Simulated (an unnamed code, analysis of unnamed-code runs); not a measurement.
# MgH2 (P4_2/mnm), V_H hop (2.7 Å): does the barrier depend on the cell? (q = +1)

Aim: the barrier of one jump in MgH2 (P4_2/mnm) (V_H hop (2.7 Å), charge +1) in cells of several sizes and samplings, and what each costs. The smallest model is a cell of 72 host atoms with 1 H taken out.

Main program and level: unnamed code; plane-wave PAW DFT, PBEsol; nudged elastic band between two relaxed defect structures at fixed charge in a uniform background.

**1. Set-up**

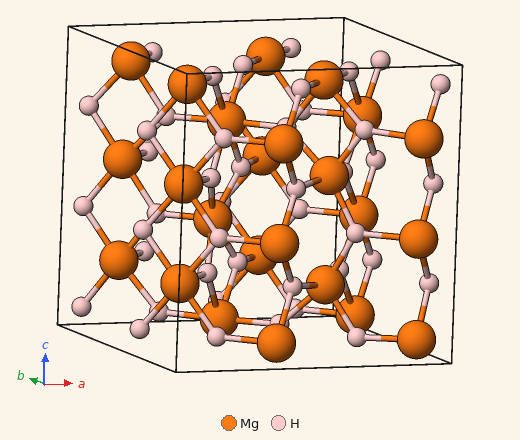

The starting structure, seen slightly off an axis (magnesium orange, hydrogen pink).

The cell holds 71 atoms: 24 Mg and 47 H. Cell: a = 8.954 Å, b = 8.954 Å, c = 9.023 Å, α = 90.0°, β = 90.0°, γ = 90.0°. It derives from MgH2 (space group P4_2/mnm). Nearest the centre at fractional (0.375, 0.723, 0.583): H32 at 1.27 Å, Mg25 at 1.58 Å, H34 at 2.15 Å, H27 at 2.43 Å, Mg30 at 2.50 Å, H33 at 2.52 Å, H70 at 2.58 Å, Mg67 at 2.67 Å. The cell carries charge +1.

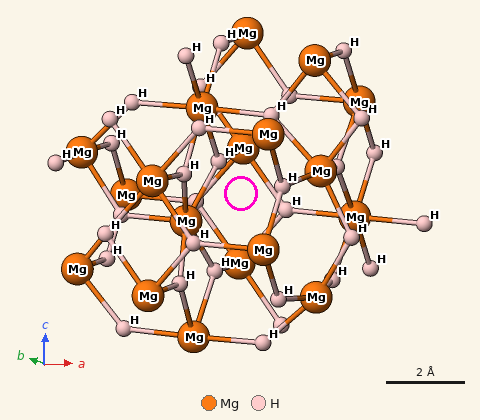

The atoms within 5 Å of the centre. A ring marks the middle of the ideal hop wherever no atom is near it.

The cell's shortest repeat is 9.0 Å.

**2. The band in the smallest cell**

In each cell both ends are relaxed first and a climbing-image band joins them. Strain fields of neighbouring copies, and their charges if any, can act otherwise on the top of the path than on its ends, so the barrier may drift with size.

The input, qp1_c72k1s.neb/input.yaml:

```yaml
crystal:
  lattice:
    - [8.95437022, 0.0, 0.0]
    - [0.0, 8.95437022, 0.0]
    - [0.0, 0.0, 9.02322147]
  atoms:
    - { symbol: Mg, position: [0.24835257, 0.250741, 0.166188] }
    - { symbol: Mg, position: [0.00670338, -0.00660651, -4.344e-05] }
    - { symbol: H, position: [0.34679277, 0.34880095, 9.042e-05] }
    - { symbol: H, position: [0.40024285, 0.09769541, 0.16782142] }
    - { symbol: H, position: [0.15269866, 0.15060029, -0.00017675] }
    - { symbol: H, position: [0.09798888, 0.40432551, 0.16795685] }
    - { symbol: Mg, position: [0.24643229, 0.25038297, 0.49984408] }
    - { symbol: Mg, position: [-0.00543715, 0.0054381, 0.3308046] }
    - { symbol: H, position: [0.34616961, 0.3569529, 0.33623561] }
    - { symbol: H, position: [0.3991632, 0.09835278, 0.49982431] }
    - { symbol: H, position: [0.15102448, 0.15387255, 0.33278029] }
    - { symbol: H, position: [0.09131555, 0.39896714, 0.49981885] }
    - { symbol: Mg, position: [0.24856747, 0.25091054, 0.83370709] }
    - { symbol: Mg, position: [-0.00535167, 0.00552782, 0.66908127] }
    - { symbol: H, position: [0.34576456, 0.35775265, 0.66342139] }
    - { symbol: H, position: [0.40032125, 0.09796855, 0.83198607] }
    - { symbol: H, position: [0.15164993, 0.153475, 0.66702708] }
    - { symbol: H, position: [0.09834678, 0.40438123, 0.83220195] }
    - { symbol: Mg, position: [0.25404207, 0.74620825, 0.16830035] }
    - { symbol: Mg, position: [-0.00026437, 0.50171347, 7.7e-05] }
    - { symbol: H, position: [0.34943748, 0.8444297, -3.013e-05] }
    - { symbol: H, position: [0.40636236, 0.59427312, 0.17064835] }
    - { symbol: H, position: [0.15582759, 0.65057921, -8.444e-05] }
    - { symbol: H, position: [0.10117598, 0.89922237, 0.17231028] }
    - { symbol: Mg, position: [0.2282101, 0.77201761, 0.49995311] }
    - { symbol: Mg, position: [-0.0011327, 0.50044753, 0.33362833] }
    - { symbol: H, position: [0.35385917, 0.83960027, 0.34140969] }
    - { symbol: H, position: [0.16069695, 0.64636394, 0.34087893] }
    - { symbol: H, position: [0.08581463, 0.91391804, 0.49994122] }
    - { symbol: Mg, position: [0.25391657, 0.74608831, 0.8315592] }
    - { symbol: Mg, position: [-0.00095312, 0.50018846, 0.66635171] }
    - { symbol: H, position: [0.35359125, 0.83979323, 0.65909368] }
    - { symbol: H, position: [0.40594921, 0.59387462, 0.82925373] }
    - { symbol: H, position: [0.16087521, 0.64605129, 0.65841358] }
    - { symbol: H, position: [0.10071918, 0.89878773, 0.82759189] }
    - { symbol: Mg, position: [0.75427796, 0.2455926, 0.16383648] }
    - { symbol: Mg, position: [0.49841336, 0.00041041, -0.00015088] }
    - { symbol: H, position: [0.85161629, 0.34617006, 0.00036757] }
    - { symbol: H, position: [0.90415248, 0.0959471, 0.16326245] }
    - { symbol: H, position: [0.65407516, 0.14842794, -0.00025622] }
    - { symbol: H, position: [0.60355972, 0.39634454, 0.15278279] }
    - { symbol: Mg, position: [0.75053363, 0.2497046, 0.50004533] }
    - { symbol: Mg, position: [0.49996558, 0.00116279, 0.33357747] }
    - { symbol: H, position: [0.83986517, 0.35321122, 0.33304348] }
    - { symbol: H, position: [0.89977374, 0.10056831, 0.4999624] }
    - { symbol: H, position: [0.64801105, 0.15896312, 0.33281] }
    - { symbol: H, position: [0.59122477, 0.40876059, 0.49995116] }
    - { symbol: Mg, position: [0.75455709, 0.24585819, 0.83628506] }
    - { symbol: Mg, position: [0.49975995, 0.00136347, 0.66629573] }
    - { symbol: H, position: [0.84110342, 0.35227834, 0.66729496] }
    - { symbol: H, position: [0.90435521, 0.09613255, 0.83667276] }
    - { symbol: H, position: [0.64713031, 0.16021465, 0.66699306] }
    - { symbol: H, position: [0.60367968, 0.39646622, 0.84713085] }
    - { symbol: Mg, position: [0.74918116, 0.75155773, 0.16623572] }
    - { symbol: Mg, position: [0.49653091, 0.50355067, -5.575e-05] }
    - { symbol: H, position: [0.84938134, 0.84751761, 0.00013538] }
    - { symbol: H, position: [0.90233278, 0.59999795, 0.16793841] }
    - { symbol: H, position: [0.6514062, 0.65318293, -0.00015163] }
    - { symbol: H, position: [0.59570263, 0.90178611, 0.16773047] }
    - { symbol: Mg, position: [0.74967815, 0.75365002, 0.50012174] }
    - { symbol: Mg, position: [0.5187111, 0.48126283, 0.31715403] }
    - { symbol: H, position: [0.84643073, 0.84859218, 0.33290501] }
    - { symbol: H, position: [0.90194122, 0.60110827, 0.50010188] }
    - { symbol: H, position: [0.64234006, 0.65428641, 0.33656077] }
    - { symbol: H, position: [0.60099897, 0.90868792, 0.5001078] }
    - { symbol: Mg, position: [0.74936877, 0.75177952, 0.83377235] }
    - { symbol: Mg, position: [0.51880543, 0.48136321, 0.68272518] }
    - { symbol: H, position: [0.84600519, 0.8492723, 0.66717928] }
    - { symbol: H, position: [0.90257918, 0.60003076, 0.83209087] }
    - { symbol: H, position: [0.64323606, 0.65383719, 0.66372406] }
    - { symbol: H, position: [0.59578849, 0.90216454, 0.83197549] }
total_charge: 1
basis:
  ecutwfc: 420
  xc_grid: 2
hamiltonian:
  xc: pbesol
kpoints:
  mp_grid: { grid: [1, 1, 1], shift: [0.25, 0.25, 0.25] }
scf:
  occupations: { method: fixed }
  max_iter: 150
output:
  forces: true
neb:
  images: 3
  f_tol: 0.04
  climbing: true
  initial_path: idpp
  max_iterations: 45
  order_check: false
  final_atoms:
    - { symbol: Mg, position: [0.25078506, 0.25050895, 0.16655094] }
    - { symbol: Mg, position: [0.00022474, 0.00172318, 0.00027238] }
[... 22 atom lines left out ...]
    - { symbol: Mg, position: [0.23036704, 0.7311227, 0.48379665] }
[... 1 atom line left out ...]
    - { symbol: H, position: [0.34313513, 0.8440974, 0.33731931] }
    - { symbol: H, position: [0.14588772, 0.64638785, 0.31907663] }
    - { symbol: H, position: [0.10666467, 0.9041354, 0.50287791] }
    - { symbol: Mg, position: [0.23016066, 0.73128214, 0.84895771] }
[... 1 atom line left out ...]
    - { symbol: H, position: [0.40340314, 0.60749866, 0.50284597] }
    - { symbol: H, position: [0.40362521, 0.60820539, 0.82956605] }
    - { symbol: H, position: [0.15743583, 0.65808044, 0.66638572] }
[... 14 atom lines left out ...]
    - { symbol: Mg, position: [0.52077532, 0.02166955, 0.66665373] }
[... 15 atom lines left out ...]
    - { symbol: H, position: [0.5884016, 0.89601044, 0.50772398] }
[... 1 atom line left out ...]
    - { symbol: Mg, position: [0.502964, 0.50084793, 0.6663915] }
[... 2 atom lines left out ...]
    - { symbol: H, position: [0.65786412, 0.6495207, 0.66631058] }
    - { symbol: H, position: [0.58901293, 0.89664922, 0.8257278] }
```

On the command line:

```bash
$ dft run input.yaml --threads 32 --pin off --max-ram 84787MiB --backend cuda --events-out ev --progress --plain --runs-dir out --max-vram 78GiB
```

Numbers of over 12 decimals in the logs are rounded to 6 here.

The log of the run:

```text
[... repeated set-up lines and file paths are left out, and long positions are rounded to six places ...]
Warning: neb: disabling space-group detection — the band's intermediate images generally break the endpoint symmetry, so the full k-mesh is solved, and no spatial operation symmetrises the density, except that a semilocal band can use its path's symmetry [...]
Engine: dft, aarch64-unknown-linux-gnu
Pseudopotentials: kind: paw
Pseudopotential: Mg, paw, valence charge 10, recommended cutoff 420 eV (normal), Mg.paw
Pseudopotential: H, paw, valence charge 1, recommended cutoff 420 eV (normal), H.paw
Functional definition: PBEsol
  exchange = pbesol_x
  correlation = pbesol_c
parallel-image band execution: 3 concurrent image workers
NEB image 0
[...]
Crystal: 71 atoms, lattice volume = 723.489 Å³
Basis set: ecut = 420 eV, 14111 PW (Γ), exchange–correlation on 120×120×128 points (8 copies of the dense FFT grid, shifted against one another)
Bands: 214, of which v1, the nominal top of the filled ones, is band 143 counted from 1 (142 counted from 0)
Symmetry: 1 space group operations
k-points: 1
Non-local potential: Mg, projectors of the file, l = 0: 3, l = 1: 2, l = 2: 1
Non-local potential: H, projectors of the file, l = 0: 2, l = 1: 1
PAW form: soft (Blöchl's): semilocal exchange-correlation on the pseudo side does not see the compensation charge
PAW frozen core: Mg, regenerated for the run's functional, and the local potential with it (the file was generated under x = pbe(κ = 0.804, μ = 0.219515), c = pbe(β = 0.066725))
PAW one-centre angular grid: Mg, 110 points (default); XC on 64 Gauss nodes
PAW one-centre angular grid: H, 110 points (default); XC on 64 Gauss nodes
Initial density: superposition of atomic densities (neutral atoms scaled as one to the charged cell's electrons: chi_scale 0, normalization atom), corrected by the library's trained network
Initial wavefunctions: pseudopotential atomic-orbital guess
[...]
Functional: x = pbesol(κ = 0.804, μ = 0.123457), c = pbesol(β = 0.046)
SCF iter   1: F=—  HF=-46641.361930 eV  |F-HF|=—  |Δ(HF+E_count)|=         —  Δρ=1.04e-2  dr2=6.43e-1  ethr=1.77e-3  ⟨swp⟩=6.0  Hψ=605  notcnv=0  defer=68
preconditioner: auto → Resta (q_TF=auto, 2.337 Å⁻¹)  ε∞=2.6  [insulator: Δε(μ)=3.230 eV  Ē_g=10.499 eV  n_scr=170 (ndim 8)  ℏωp=13.4 eV  f_vac=0.002  ε∞_Penn≈2.6]
SCF iter   2: F=—  HF=-46641.139874 eV  |F-HF|=—  |Δ(HF+E_count)|=   2.22e-1  Δρ=4.59e-3  dr2=1.47e-1  ethr=2.25e-4  ⟨swp⟩=2.0  Hψ=224  notcnv=0  defer=69
[...]
SCF iter   7: F=-46641.078304 eV  HF=-46641.078304 eV  |F-HF|=2.50e-9  |Δ(HF+E_count)|=   5.78e-7  Δρ=1.12e-6  dr2=1.58e-8  ethr=3.50e-11  ⟨swp⟩=5.0  Hψ=571  notcnv=0
SCF 1 converged in 7 iterations: F = -46641.078304 eV  dr2 = 1.58e-8
[...]
NSCF: frozen V_eff on 1 k-points
NEB image 4
[...]
SCF 2 converged in 7 iterations: F = -46641.068026 eV  dr2 = 1.55e-8
[...]
NSCF: frozen V_eff on 1 k-points
NEB end point (image 0): max|allowed force component| = 7.664e-3 eV/Å (the criterion of neb.relax_end_points is 1.000e-2)
NEB end point (image 4): max|allowed force component| = 5.499e-3 eV/Å (the criterion of neb.relax_end_points is 1.000e-2)
NEB image 1
[...]
SCF 3 converged in 7 iterations: F = -46640.710197 eV  dr2 = 1.37e-8
NEB image 2
[...]
SCF 4 converged in 7 iterations: F = -46640.369877 eV  dr2 = 9.22e-9
NEB image 3
[...]
SCF 5 converged in 7 iterations: F = -46640.656613 eV  dr2 = 1.16e-8
NEB iter   1: max|band force component| = 6.247e-1 eV/Å  barrier→ = 0.7084 eV  barrier← = 0.6981 eV  Δτ_max = 0.2000 Å  (35 SCF iters)
NEB image 1
[...]
SCF 6 converged in 7 iterations: F = -46640.839761 eV  dr2 = 6.15e-9
NEB image 2
[...]
SCF 7 converged in 6 iterations: F = -46640.583281 eV  dr2 = 9.40e-8
NEB image 3
[...]
SCF 8 converged in 7 iterations: F = -46640.808038 eV  dr2 = 6.23e-9
[...]
SCF 17 converged in 5 iterations: F = -46640.848304 eV  dr2 = 8.15e-9
[...]
SCF 18 converged in 5 iterations: F = -46640.902218 eV  dr2 = 6.45e-9
[...]
SCF 19 converged in 5 iterations: F = -46640.708745 eV  dr2 = 9.98e-9
[...]
SCF 20 converged in 5 iterations: F = -46640.855521 eV  dr2 = 2.42e-9
[...]
SCF converged after 5 iterations
[...]
- { symbol: H, position: [0.343405, 0.365855, 0.663322] }
    - { symbol: H, position: [0.396998, 0.090252, 0.822951] }
    - { symbol: H, position: [0.150351, 0.160523, 0.666762] }
    - { symbol: H, position: [0.098199, 0.405436, 0.834840] }
    - { symbol: Mg, position: [0.253481, 0.747746, 0.166224] }
    - { symbol: Mg, position: [-0.005210, 0.495522, 0.002937] }
    - { symbol: H, position: [0.344000, 0.841302, -0.004850] }
    - { symbol: H, position: [0.406557, 0.594375, 0.167990] }
    - { symbol: H, position: [0.145669, 0.647769, 0.008825] }
    - { symbol: H, position: [0.099011, 0.899969, 0.168775] }
    - { symbol: Mg, position: [0.226277, 0.749918, 0.492718] }
    - { symbol: Mg, position: [-0.004129, 0.495251, 0.332571] }
[...]
- { symbol: Mg, position: [0.236314, 0.728790, 0.839688] }
    - { symbol: Mg, position: [-0.004995, 0.497345, 0.667124] }
[...]
- { symbol: Mg, position: [0.747179, 0.239596, 0.164413] }
    - { symbol: Mg, position: [0.493475, -0.003867, -0.003593] }
[...]
- { symbol: Mg, position: [0.754140, 0.752687, 0.500954] }
    - { symbol: Mg, position: [0.515890, 0.489145, 0.320340] }
[...]
- { symbol: Mg, position: [0.755382, 0.750647, 0.834890] }
    - { symbol: Mg, position: [0.499299, 0.518856, 0.674616] }
    - { symbol: H, position: [0.853361, 0.850465, 0.667987] }
    - { symbol: H, position: [0.903637, 0.597141, 0.835829] }
    - { symbol: H, position: [0.663601, 0.652525, 0.668525] }
    - { symbol: H, position: [0.590523, 0.893476, 0.826703] }
```

Run time: 6 s. Hardware: 1 × NVIDIA GB200 with 32 threads of Arm Neoverse V2, shared host; peak memory 1.4 GiB; 18 s of CPU time.

In the SCF lines HF is the Harris–Foulkes energy and dr2 the Hartree energy of the density residual, in eV; the loop may stop once dr2 is under the threshold and the program's other checks hold. Hψ counts applications of the Hamiltonian.

The path, image by image:

```tsv
image	path (Å)	energy (eV)	H32: x, y, z (Å)
0	0.000	0.0000	3.166, 7.520, 5.947
1	0.797	0.1761	3.439, 7.004, 5.745
2	1.595	0.3696	3.601, 6.415, 5.412
3	2.347	0.2228	3.683, 5.937, 4.922
4	3.099	0.0103	3.612, 5.440, 4.537
```

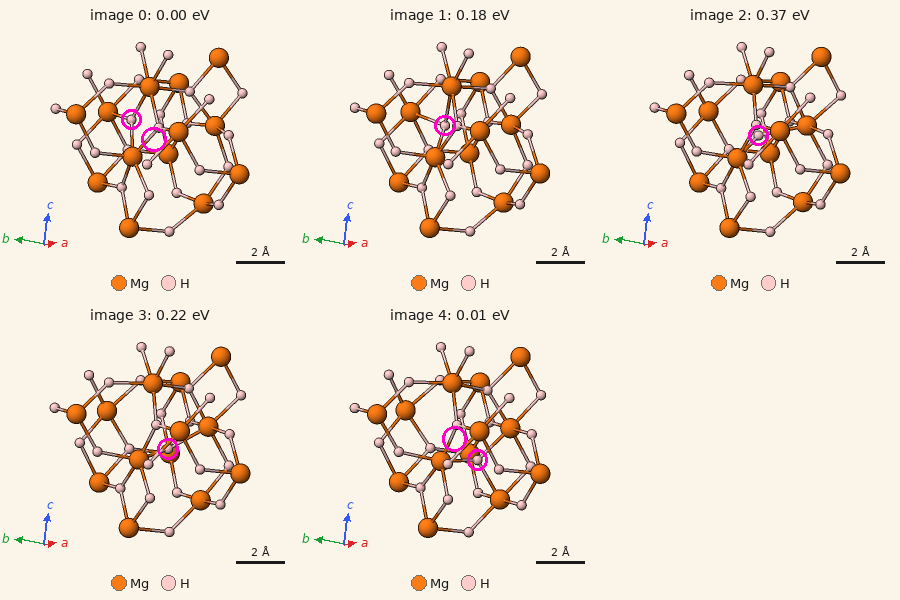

Images along the path; H32 is ringed. A ring with no atom in it marks the middle of the ideal hop.

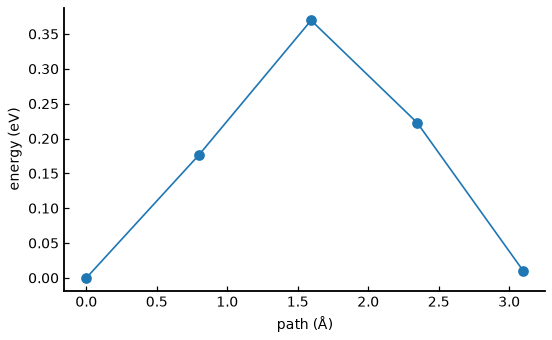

Energy along the path.

**3. The series**

The other cells are run alike, on 1 × NVIDIA GB200 with 32 threads of Arm Neoverse V2, shared host.

```tsv
host atoms	shortest repeat (Å)	k-points	forward (eV)	backward (eV)	hop length (Å)	iterations	time of the band	peak memory (GiB)
72	8.9	one point at (¼, ¼, ¼)	0.370	0.359	2.55	6	6 s	1.4
96	10.8	one point at (¼, ¼, ¼)	0.336	0.342	2.54	6	10 s	1.9
216	12.7	one point at (¼, ¼, ¼)	0.337	0.365	2.54	6	17 s	3.3
```

Energies along each band (eV from the start):

```tsv
host atoms	k-points	energies
72	one point at (¼, ¼, ¼)	0.000, 0.176, 0.370, 0.223, 0.010
96	one point at (¼, ¼, ¼)	0.000, 0.162, 0.336, 0.192, -0.006
216	one point at (¼, ¼, ¼)	0.000, 0.162, 0.337, 0.185, -0.029
```

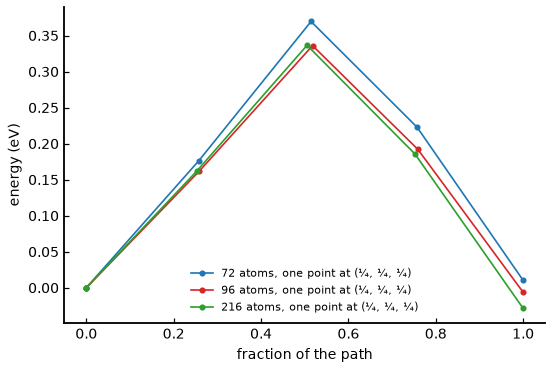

The bands, by cell.

**4. What came out**

- barrier, 72 atoms, one point at (¼, ¼, ¼): 0.370 eV
- barrier, 96 atoms, one point at (¼, ¼, ¼): 0.336 eV
- barrier, 216 atoms, one point at (¼, ¼, ¼): 0.337 eV

In words: The largest cell gives a barrier of 0.34 eV and the first set-up 0.37 eV; over the series the values spread by 0.03 eV. The last two differ by 0.000 eV, but the values don't run one way, so that doesn't show that the series has settled. From 72 atoms on it stays within 0.05 eV of the last value, at 35 % of the last band's time. One k-point samples cells of unlike shape differently, so the spread mixes size with sampling. The time of one iteration grows about as the number of atoms to the power 0.9, on shared hosts. No image-charge correction is applied. The order of the top as a saddle was not checked for all atoms, so a bent path could be lower. Limits: one k-point off the zone centre stands for the whole zone.

[Logs are printed without paths, hosts, clocks, repeated set-up lines and the standing remarks that a program may print on its own settings, such as how far it seeks lower states.]

[Hosts, paths, dates, database ids (printed as entryN), source tags and the programs' standing remarks are cut or masked in the printed files.]
